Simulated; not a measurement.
# TiB: a two-dimensional strain map

The task, for TiB: strain the cell in the xy plane and along z independently.

Program: an electronic-structure code. Level of theory: DFT PBEsol, scalar-relativistic, plane waves, PAW. These are calculated values, not measurements.

## Step 1: The structure to begin with

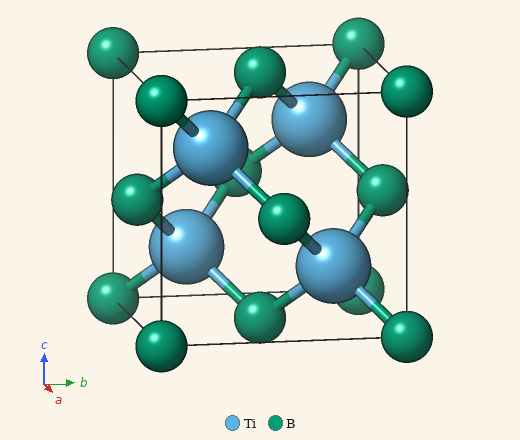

The starting structure, seen slightly off an axis (titanium blue, boron teal). Atoms on the faces are drawn again on the opposite ones. The cell drawn here is the conventional one.

Coordinates:

```cif
data_structure
_symmetry_space_group_name_H-M 'F-43m'
_symmetry_Int_Tables_number 216
_cell_length_a 4.2020
_cell_length_b 4.2020
_cell_length_c 4.2020
_cell_angle_alpha 90.000
_cell_angle_beta 90.000
_cell_angle_gamma 90.000
_cell_volume 74.19
loop_
_atom_site_label
_atom_site_type_symbol
_atom_site_symmetry_multiplicity
_atom_site_Wyckoff_symbol
_atom_site_fract_x
_atom_site_fract_y
_atom_site_fract_z
_atom_site_occupancy
Ti1 Ti 4 c 0.25000 0.25000 0.25000 1
B1 B 4 a 0.00000 0.00000 0.00000 1
```

The cell is taken as given, not relaxed at this level.

## Step 2: Zero of energy

The reference gives a free energy of -2622.2991 eV, pressure 112.41 GPa, largest force 0.000 eV/Å and gap on the mesh none (metal). It was computed beforehand with the settings of the runs below.

## Step 3: Setting up a two-dimensional strain map

The cell is strained by p along both x and y and by q along z, with fractional coordinates fixed.

## Step 4: Point p = -0.030, q = -0.030

Input file input.yaml:

```yaml
crystal:
  lattice:
    - [0.0, 2.03797, 2.03797]
    - [2.03797, 0.0, 2.03797]
    - [2.03797, 2.03797, 0.0]
  atoms:
    - { symbol: Ti, position: [0.75, 0.75, 0.75] }
    - { symbol: B, position: [0.0, 0.0, 0.0] }
basis:
  ecutwfc: 420
kpoints:
  mp_grid: { grid: [20, 20, 20] }
hamiltonian:
  xc: pbesol
scf:
  occupations: { method: gaussian, width: 0.15 }
output:
  forces: true
  stress: true
  eigenvalues: true
```

On the command line:

```bash
$ dft run input.yaml --threads 1 --pin off --max-ram 2560MiB --backend cpu --events-out ev --progress --plain --runs-dir out
```

The log of the run (excerpt; [...] marks lines left out):

```text
Warning: RAYON_NUM_THREADS=1 ignored (pool sized by the plan → 1); use --threads N
[...]
Pseudopotentials: kind: paw
Pseudopotential: Ti, paw, valence charge 12, recommended cutoff 420 eV (normal), Ti.paw
Pseudopotential: B, paw, valence charge 3, recommended cutoff 420 eV (normal), B.paw
Functional definition: PBEsol
[...]
Crystal: 2 atoms, lattice volume = 16.929 Å³
Basis set: ecut = 420 eV, 331 PW (Γ), exchange–correlation on 40×40×40 points (8 copies of the dense FFT grid, shifted against one another)
Bands: 12, of which v1, the nominal top of the filled ones, is band 8 counted from 1 (7 counted from 0)
Symmetry: 24 space group operations
Space group: F-43m (ITA 216), of the structure as read, at distance tolerance 2.6e-5 Å
[...]
SCF converged after 6 iterations
Free energy (F): -2620.953331 eV
[...]
E sigma→0 (E₀):  -2620.949706 eV
Entropy (-TS):   -0.007250 eV (-3.625 meV/atom)
Fermi energy:    16.832300 eV
[...]
--- Forces (eV/Å), atoms counted from 1 ---
  atom   1  Ti     0.00000000    -0.00000000    -0.00000000
  atom   2  B     -0.00000000     0.00000000     0.00000000
[...]
--- Stress (GPa, compression-positive) ---
      156.103388      -0.000000      -0.000000
       -0.000000     156.103388       0.000000
       -0.000000       0.000000     156.103388
  P = ⅓ Tr σ = 156.1034 GPa (1561.034 kbar)
--- Band table (eV; the first three rows and the last of 256) ---
  k-point 0: bands = ["-37.5530", "-13.7104", "-13.7104", "-13.7104", "7.8264", "14.6360", "14.6360", "14.6360", "20.3060", "20.3060", "29.9978", "30.4754"]
[...]
```

It took 4.1 s on 1 thread of Arm Neoverse V2, shared host; peak memory 0.34 GiB.

## Step 5: Point p = -0.030, q = 0.000

input.yaml, as its differences from that of step 4:

```diff
@@ -2,4 +2,4 @@
   lattice:
-    - [0.0, 2.03797, 2.03797]
-    - [2.03797, 0.0, 2.03797]
+    - [0.0, 2.03797, 2.101]
+    - [2.03797, 0.0, 2.101]
     - [2.03797, 2.03797, 0.0]
```

On the command line:

```bash
$ dft run input.yaml --threads 1 --pin off --max-ram 2560MiB --backend cpu --events-out ev --progress --plain --runs-dir out
```

The log of the run (excerpt; [...] marks lines left out):

```text
Warning: RAYON_NUM_THREADS=1 ignored (pool sized by the plan → 1); use --threads N
[...]
[... 4 set-up lines as earlier in the session ...]
[...]
Crystal: 2 atoms, lattice volume = 17.452 Å³
[...]
  atom   1  Ti     0.00000000     0.00000000    -0.00000000
  atom   2  B     -0.00000000     0.00000000     0.00000000
[...]
--- Stress (GPa, compression-positive) ---
      137.831957       0.000000       0.000000
       -0.000000     137.831957       0.000000
       -0.000000       0.000000     145.339660
  P = ⅓ Tr σ = 140.3345 GPa (1403.345 kbar)
--- Band table (eV; the first three rows and the last of 641) ---
  k-point 0: bands = ["-38.1697", "-14.3850", "-14.3444", "-14.3444", "7.2850", "14.0950", "14.2100", "14.2100", "19.4679", "19.8676", "29.1371", "29.2421"]
[...]
```

Wall time 12 s (1 thread of Arm Neoverse V2, shared host); peak memory 0.45 GiB.

## Step 6: At p = -0.030, q = 0.030

input.yaml, as its differences from that of step 5:

```diff
@@ -2,4 +2,4 @@
   lattice:
-    - [0.0, 2.03797, 2.101]
-    - [2.03797, 0.0, 2.101]
+    - [0.0, 2.03797, 2.16403]
+    - [2.03797, 0.0, 2.16403]
     - [2.03797, 2.03797, 0.0]
```

On the command line:

```bash
$ dft run input.yaml --threads 1 --pin off --max-ram 2560MiB --backend cpu --events-out ev --progress --plain --runs-dir out
```

The log of the run (excerpt; [...] marks lines left out):

```text
[...]
SCF converged after 6 iterations
Free energy (F): -2621.902956 eV
[...]
E sigma→0 (E₀):  -2621.898353 eV
Entropy (-TS):   -0.009205 eV (-4.602 meV/atom)
Fermi energy:    15.761129 eV
[...]
--- Forces (eV/Å), atoms counted from 1 ---
  atom   1  Ti    -0.00000000     0.00000000    -0.00000000
  atom   2  B      0.00000000     0.00000000     0.00000000
[...]
--- Stress (GPa, compression-positive) ---
      121.629693      -0.000000      -0.000000
       -0.000000     121.629693      -0.000000
       -0.000000      -0.000000     134.318304
  P = ⅓ Tr σ = 125.8592 GPa (1258.592 kbar)
--- Band table (eV; the first three rows and the last of 641) ---
  k-point 0: bands = ["-38.7610", "-15.0273", "-14.9477", "-14.9477", "6.7752", "13.5943", "13.8228", "13.8228", "18.6643", "19.4390", "28.0594", "28.3425"]
[...]
```

Wall time 15 s (1 thread of Arm Neoverse V2, shared host); peak memory 0.46 GiB.

## Step 7: p = 0.000, q = -0.030

input.yaml, as its differences from that of step 6:

```diff
@@ -2,5 +2,5 @@
   lattice:
-    - [0.0, 2.03797, 2.16403]
-    - [2.03797, 0.0, 2.16403]
-    - [2.03797, 2.03797, 0.0]
+    - [0.0, 2.101, 2.03797]
+    - [2.101, 0.0, 2.03797]
+    - [2.101, 2.101, 0.0]
   atoms:
```

On the command line:

```bash
$ dft run input.yaml --threads 1 --pin off --max-ram 2560MiB --backend cpu --events-out ev --progress --plain --runs-dir out
```

The log of the run (excerpt; [...] marks lines left out):

```text
[...]
SCF converged after 6 iterations
Free energy (F): -2621.894608 eV
[...]
E sigma→0 (E₀):  -2621.890374 eV
Entropy (-TS):   -0.008467 eV (-4.233 meV/atom)
Fermi energy:    15.723518 eV
[...]
--- Forces (eV/Å), atoms counted from 1 ---
  atom   1  Ti    -0.00000000    -0.00000000     0.00000000
  atom   2  B      0.00000000     0.00000000     0.00000000
[...]
--- Stress (GPa, compression-positive) ---
      128.458378      -0.000000      -0.000000
        0.000000     128.458378      -0.000000
       -0.000000      -0.000000     120.458007
  P = ⅓ Tr σ = 125.7916 GPa (1257.916 kbar)
--- Band table (eV; the first three rows and the last of 641) ---
  k-point 0: bands = ["-38.7782", "-15.0039", "-15.0039", "-14.9731", "6.7669", "13.6723", "13.6723", "13.7788", "18.8671", "19.2282", "28.2839", "28.6146"]
[...]
```

Wall time 11 s (1 thread of Arm Neoverse V2, shared host); peak memory 0.45 GiB.

## Step 8: p = 0.000, q = 0.030

input.yaml, as its differences from that of step 7:

```diff
@@ -2,4 +2,4 @@
   lattice:
-    - [0.0, 2.101, 2.03797]
-    - [2.101, 0.0, 2.03797]
+    - [0.0, 2.101, 2.16403]
+    - [2.101, 0.0, 2.16403]
     - [2.101, 2.101, 0.0]
```

On the command line:

```bash
$ dft run input.yaml --threads 1 --pin off --max-ram 2560MiB --backend cpu --events-out ev --progress --plain --runs-dir out
```

The log of the run (excerpt; [...] marks lines left out):

```text
[...]
SCF converged after 6 iterations
Free energy (F): -2622.674918 eV
[...]
E sigma→0 (E₀):  -2622.670199 eV
Entropy (-TS):   -0.009438 eV (-4.719 meV/atom)
Fermi energy:    14.674464 eV
[...]
--- Forces (eV/Å), atoms counted from 1 ---
  atom   1  Ti    -0.00000000     0.00000000     0.00000000
  atom   2  B      0.00000000     0.00000000     0.00000000
[...]
--- Stress (GPa, compression-positive) ---
       98.237716       0.000000      -0.000000
       -0.000000      98.237716      -0.000000
       -0.000000      -0.000000     103.940665
  P = ⅓ Tr σ = 100.1387 GPa (1001.387 kbar)
--- Band table (eV; the first three rows and the last of 641) ---
  k-point 0: bands = ["-39.9494", "-16.2274", "-16.1978", "-16.1978", "5.8054", "12.7540", "12.8592", "12.8592", "17.6958", "18.0382", "26.6580", "26.8772"]
[...]
```

Run time: 13 s. Hardware: 1 thread of Arm Neoverse V2, shared host; peak memory 0.47 GiB.

## Step 9: At p = 0.030, q = -0.030

input.yaml, as its differences from that of step 8:

```diff
@@ -2,5 +2,5 @@
   lattice:
-    - [0.0, 2.101, 2.16403]
-    - [2.101, 0.0, 2.16403]
-    - [2.101, 2.101, 0.0]
+    - [0.0, 2.16403, 2.03797]
+    - [2.16403, 0.0, 2.03797]
+    - [2.16403, 2.16403, 0.0]
   atoms:
@@ -20 +20,5 @@
   eigenvalues: true
+  write_density: true
+  write_potential: true
+  elf: true
+  volumetric_format: npy
```

On the command line:

```bash
$ dft run input.yaml --threads 1 --pin off --max-ram 2560MiB --backend cpu --events-out ev --progress --plain --runs-dir out
```

The log of the run (excerpt; [...] marks lines left out):

```text
[...]
SCF converged after 6 iterations
Free energy (F): -2622.690307 eV
[...]
E sigma→0 (E₀):  -2622.685236 eV
Entropy (-TS):   -0.010140 eV (-5.070 meV/atom)
Fermi energy:    14.714893 eV
[...]
--- Forces (eV/Å), atoms counted from 1 ---
  atom   1  Ti     0.00000000     0.00000000     0.00000000
  atom   2  B     -0.00000000    -0.00000000    -0.00000000
[...]
--- Stress (GPa, compression-positive) ---
      104.976532       0.000000      -0.000000
        0.000000     104.976532       0.000000
       -0.000000       0.000000      90.490279
  P = ⅓ Tr σ = 100.1478 GPa (1001.478 kbar)
--- Band table (eV; the first three rows and the last of 641) ---
  k-point 0: bands = ["-39.9361", "-16.2076", "-16.2076", "-16.1629", "5.8136", "12.7954", "12.7954", "12.9911", "17.5483", "18.1810", "26.7171", "26.8864"]
[...]
```

Wall time 16 s (1 thread of Arm Neoverse V2, shared host); peak memory 0.46 GiB.

The maps below are laid out on this run's own conventional cell (a, b, c = 3.060, 3.060, 4.076 Å).

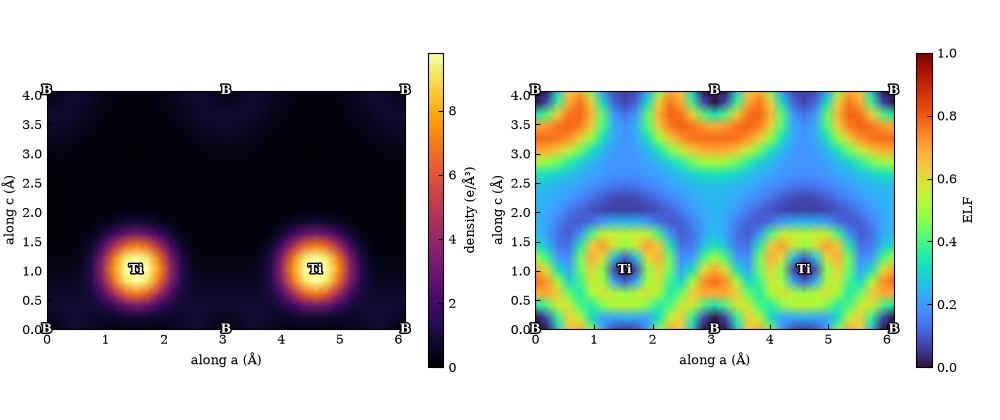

Density (left) and ELF (right) in a lattice plane of the grid's cell (edges 3.06 and 4.08 Å, at 0.000 of the third edge), which holds Ti and B. Only atoms in the plane are labelled. Both are smooth fields of the valence electrons: close to the nuclei they are not physical.

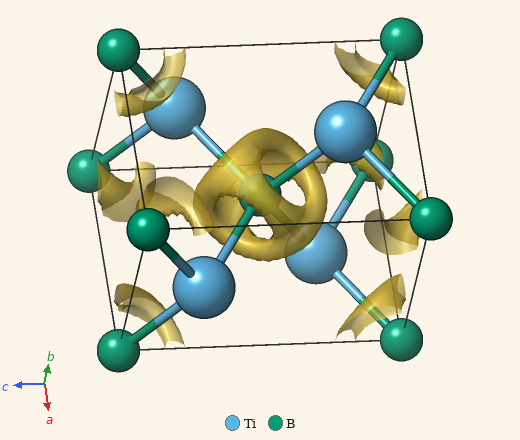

Surface of ELF = 0.73, drawn in one cell.

The highest ELF values outside the cores: 0.79 beside B, off the lines to its neighbours, 0.8 Å from B.

## Step 10: Point p = 0.030, q = 0.000

input.yaml, as its differences from that of step 9:

```diff
@@ -2,4 +2,4 @@
   lattice:
-    - [0.0, 2.16403, 2.03797]
-    - [2.16403, 0.0, 2.03797]
+    - [0.0, 2.16403, 2.101]
+    - [2.16403, 0.0, 2.101]
     - [2.16403, 2.16403, 0.0]
@@ -20,5 +20 @@
   eigenvalues: true
-  write_density: true
-  write_potential: true
-  elf: true
-  volumetric_format: npy
```

On the command line:

```bash
$ dft run input.yaml --threads 1 --pin off --max-ram 2560MiB --backend cpu --events-out ev --progress --plain --runs-dir out
```

The log of the run (excerpt; [...] marks lines left out):

```text
[...]
SCF converged after 6 iterations
Free energy (F): -2623.013355 eV
[...]
E sigma→0 (E₀):  -2623.008360 eV
Entropy (-TS):   -0.009991 eV (-4.995 meV/atom)
Fermi energy:    14.179086 eV
[...]
--- Forces (eV/Å), atoms counted from 1 ---
  atom   1  Ti     0.00000000     0.00000000    -0.00000000
  atom   2  B     -0.00000000     0.00000000     0.00000000
[...]
--- Stress (GPa, compression-positive) ---
       90.900960       0.000000      -0.000000
       -0.000000      90.900960       0.000000
        0.000000       0.000000      84.765220
  P = ⅓ Tr σ = 88.8557 GPa (888.557 kbar)
--- Band table (eV; the first three rows and the last of 641) ---
  k-point 0: bands = ["-40.5137", "-16.7957", "-16.7957", "-16.7741", "5.3590", "12.3707", "12.3707", "12.4684", "17.1479", "17.4574", "25.8844", "26.2773"]
[...]
```

Wall time 12 s (1 thread of Arm Neoverse V2, shared host); peak memory 0.47 GiB.

## Step 11: Point p = 0.030, q = 0.030

input.yaml, as its differences from that of step 10:

```diff
@@ -2,4 +2,4 @@
   lattice:
-    - [0.0, 2.16403, 2.101]
-    - [2.16403, 0.0, 2.101]
+    - [0.0, 2.16403, 2.16403]
+    - [2.16403, 0.0, 2.16403]
     - [2.16403, 2.16403, 0.0]
```

On the command line:

```bash
$ dft run input.yaml --threads 1 --pin off --max-ram 2560MiB --backend cpu --events-out ev --progress --plain --runs-dir out
```

The log of the run (excerpt; [...] marks lines left out):

```text
Warning: RAYON_NUM_THREADS=1 ignored (pool sized by the plan → 1); use --threads N
[...]
[... 4 set-up lines as earlier in the session ...]
[...]
Crystal: 2 atoms, lattice volume = 20.268 Å³
[...]
  atom   1  Ti     0.00000000    -0.00000000    -0.00000000
  atom   2  B     -0.00000000     0.00000000     0.00000000
[...]
--- Stress (GPa, compression-positive) ---
       78.508498       0.000000      -0.000000
        0.000000      78.508498       0.000000
       -0.000000       0.000000      78.508498
  P = ⅓ Tr σ = 78.5085 GPa (785.085 kbar)
--- Band table (eV; the first three rows and the last of 256) ---
  k-point 0: bands = ["-41.0680", "-17.3572", "-17.3572", "-17.3572", "4.9311", "11.9840", "11.9840", "11.9840", "16.7559", "16.7559", "25.1168", "25.6648"]
[...]
```

Wall time 5.6 s (1 thread of Arm Neoverse V2, shared host); peak memory 0.35 GiB.

## Step 12: Point p = -0.030, q = -0.015

input.yaml, as its differences from that of step 11:

```diff
@@ -2,5 +2,5 @@
   lattice:
-    - [0.0, 2.16403, 2.16403]
-    - [2.16403, 0.0, 2.16403]
-    - [2.16403, 2.16403, 0.0]
+    - [0.0, 2.03797, 2.069485]
+    - [2.03797, 0.0, 2.069485]
+    - [2.03797, 2.03797, 0.0]
   atoms:
```

On the command line:

```bash
$ dft run input.yaml --threads 1 --pin off --max-ram 2560MiB --backend cpu --events-out ev --progress --plain --runs-dir out
```

The log of the run (excerpt; [...] marks lines left out):

```text
[...]
SCF converged after 6 iterations
Free energy (F): -2621.204036 eV
[...]
E sigma→0 (E₀):  -2621.200274 eV
Entropy (-TS):   -0.007524 eV (-3.762 meV/atom)
Fermi energy:    16.547681 eV
[...]
--- Forces (eV/Å), atoms counted from 1 ---
  atom   1  Ti     0.00000000     0.00000000     0.00000000
  atom   2  B     -0.00000000     0.00000000     0.00000000
[...]
--- Stress (GPa, compression-positive) ---
      146.688885       0.000000      -0.000000
        0.000000     146.688885       0.000000
       -0.000000       0.000000     150.760342
  P = ⅓ Tr σ = 148.0460 GPa (1480.460 kbar)
--- Band table (eV; the first three rows and the last of 641) ---
  k-point 0: bands = ["-37.8647", "-14.0520", "-14.0315", "-14.0315", "7.5514", "14.3600", "14.4177", "14.4177", "19.8827", "20.0855", "29.5587", "29.8524"]
[...]
```

Wall time 12 s (1 thread of Arm Neoverse V2, shared host); peak memory 0.45 GiB.

## Step 13: At p = -0.030, q = 0.015

input.yaml, as its differences from that of step 12:

```diff
@@ -2,4 +2,4 @@
   lattice:
-    - [0.0, 2.03797, 2.069485]
-    - [2.03797, 0.0, 2.069485]
+    - [0.0, 2.03797, 2.132515]
+    - [2.03797, 0.0, 2.132515]
     - [2.03797, 2.03797, 0.0]
```

On the command line:

```bash
$ dft run input.yaml --threads 1 --pin off --max-ram 2560MiB --backend cpu --events-out ev --progress --plain --runs-dir out
```

The log of the run (excerpt; [...] marks lines left out):

```text
[...]
SCF converged after 6 iterations
Free energy (F): -2621.678952 eV
[...]
E sigma→0 (E₀):  -2621.674662 eV
Entropy (-TS):   -0.008580 eV (-4.290 meV/atom)
Fermi energy:    16.013580 eV
[...]
--- Forces (eV/Å), atoms counted from 1 ---
  atom   1  Ti     0.00000000     0.00000000     0.00000000
  atom   2  B     -0.00000000     0.00000000    -0.00000000
[...]
--- Stress (GPa, compression-positive) ---
      129.489773      -0.000000       0.000000
        0.000000     129.489773       0.000000
        0.000000       0.000000     139.860997
  P = ⅓ Tr σ = 132.9468 GPa (1329.468 kbar)
--- Band table (eV; the first three rows and the last of 641) ---
  k-point 0: bands = ["-38.4684", "-14.7099", "-14.6498", "-14.6498", "7.0264", "13.8401", "14.0120", "14.0120", "19.0617", "19.6521", "28.6445", "28.7320"]
[...]
```

Run time: 11 s. Hardware: 1 thread of Arm Neoverse V2, shared host; peak memory 0.45 GiB.

## Step 14: At p = -0.015, q = -0.030

input.yaml, as its differences from that of step 13:

```diff
@@ -2,5 +2,5 @@
   lattice:
-    - [0.0, 2.03797, 2.132515]
-    - [2.03797, 0.0, 2.132515]
-    - [2.03797, 2.03797, 0.0]
+    - [0.0, 2.069485, 2.03797]
+    - [2.069485, 0.0, 2.03797]
+    - [2.069485, 2.069485, 0.0]
   atoms:
```

On the command line:

```bash
$ dft run input.yaml --threads 1 --pin off --max-ram 2560MiB --backend cpu --events-out ev --progress --plain --runs-dir out
```

The log of the run (excerpt; [...] marks lines left out):

```text
[...]
SCF converged after 6 iterations
Free energy (F): -2621.443301 eV
[...]
E sigma→0 (E₀):  -2621.439425 eV
Entropy (-TS):   -0.007751 eV (-3.875 meV/atom)
Fermi energy:    16.263987 eV
[...]
--- Forces (eV/Å), atoms counted from 1 ---
  atom   1  Ti     0.00000000    -0.00000000     0.00000000
  atom   2  B     -0.00000000    -0.00000000     0.00000000
[...]
--- Stress (GPa, compression-positive) ---
      141.707920      -0.000000       0.000000
       -0.000000     141.707920       0.000000
       -0.000000       0.000000     137.507294
  P = ⅓ Tr σ = 140.3077 GPa (1403.077 kbar)
--- Band table (eV; the first three rows and the last of 641) ---
  k-point 0: bands = ["-38.1743", "-14.3691", "-14.3691", "-14.3512", "7.2825", "14.1425", "14.1425", "14.1980", "19.5706", "19.7634", "29.1214", "29.5272"]
[...]
```

Run time: 11 s. Hardware: 1 thread of Arm Neoverse V2, shared host; peak memory 0.45 GiB.

## Step 15: At p = -0.015, q = 0.000

input.yaml, as its differences from that of step 14:

```diff
@@ -2,4 +2,4 @@
   lattice:
-    - [0.0, 2.069485, 2.03797]
-    - [2.069485, 0.0, 2.03797]
+    - [0.0, 2.069485, 2.101]
+    - [2.069485, 0.0, 2.101]
     - [2.069485, 2.069485, 0.0]
```

On the command line:

```bash
$ dft run input.yaml --threads 1 --pin off --max-ram 2560MiB --backend cpu --events-out ev --progress --plain --runs-dir out
```

The log of the run (excerpt; [...] marks lines left out):

```text
Warning: RAYON_NUM_THREADS=1 ignored (pool sized by the plan → 1); use --threads N
[...]
[... 4 set-up lines as earlier in the session ...]
[...]
Crystal: 2 atoms, lattice volume = 17.996 Å³
[...]
  atom   1  Ti     0.00000000     0.00000000     0.00000000
  atom   2  B     -0.00000000     0.00000000     0.00000000
[...]
--- Stress (GPa, compression-positive) ---
      124.580206      -0.000000       0.000000
       -0.000000     124.580206       0.000000
       -0.000000       0.000000     128.154271
  P = ⅓ Tr σ = 125.7716 GPa (1257.716 kbar)
--- Band table (eV; the first three rows and the last of 641) ---
  k-point 0: bands = ["-38.7820", "-15.0097", "-14.9921", "-14.9921", "6.7646", "13.6609", "13.7161", "13.7161", "18.9541", "19.1418", "28.2682", "28.6117"]
[...]
```

Wall time 12 s (1 thread of Arm Neoverse V2, shared host); peak memory 0.46 GiB.

## Step 16: At p = -0.015, q = 0.030

input.yaml, as its differences from that of step 15:

```diff
@@ -2,4 +2,4 @@
   lattice:
-    - [0.0, 2.069485, 2.101]
-    - [2.069485, 0.0, 2.101]
+    - [0.0, 2.069485, 2.16403]
+    - [2.069485, 0.0, 2.16403]
     - [2.069485, 2.069485, 0.0]
```

On the command line:

```bash
$ dft run input.yaml --threads 1 --pin off --max-ram 2560MiB --backend cpu --events-out ev --progress --plain --runs-dir out
```

The log of the run (excerpt; [...] marks lines left out):

```text
Warning: RAYON_NUM_THREADS=1 ignored (pool sized by the plan → 1); use --threads N
[...]
[... 4 set-up lines as earlier in the session ...]
[...]
Crystal: 2 atoms, lattice volume = 18.536 Å³
[...]
  atom   1  Ti     0.00000000    -0.00000000     0.00000000
  atom   2  B     -0.00000000     0.00000000     0.00000000
[...]
--- Stress (GPa, compression-positive) ---
      109.433634       0.000000       0.000000
        0.000000     109.433634       0.000000
        0.000000       0.000000     118.452353
  P = ⅓ Tr σ = 112.4399 GPa (1124.399 kbar)
--- Band table (eV; the first three rows and the last of 641) ---
  k-point 0: bands = ["-39.3642", "-15.6364", "-15.5848", "-15.5848", "6.2776", "13.1648", "13.3292", "13.3292", "18.1764", "18.7229", "27.4717", "27.4813"]
[...]
```

It took 12 s on 1 thread of Arm Neoverse V2, shared host; peak memory 0.46 GiB.

[end of part 1 of 2]
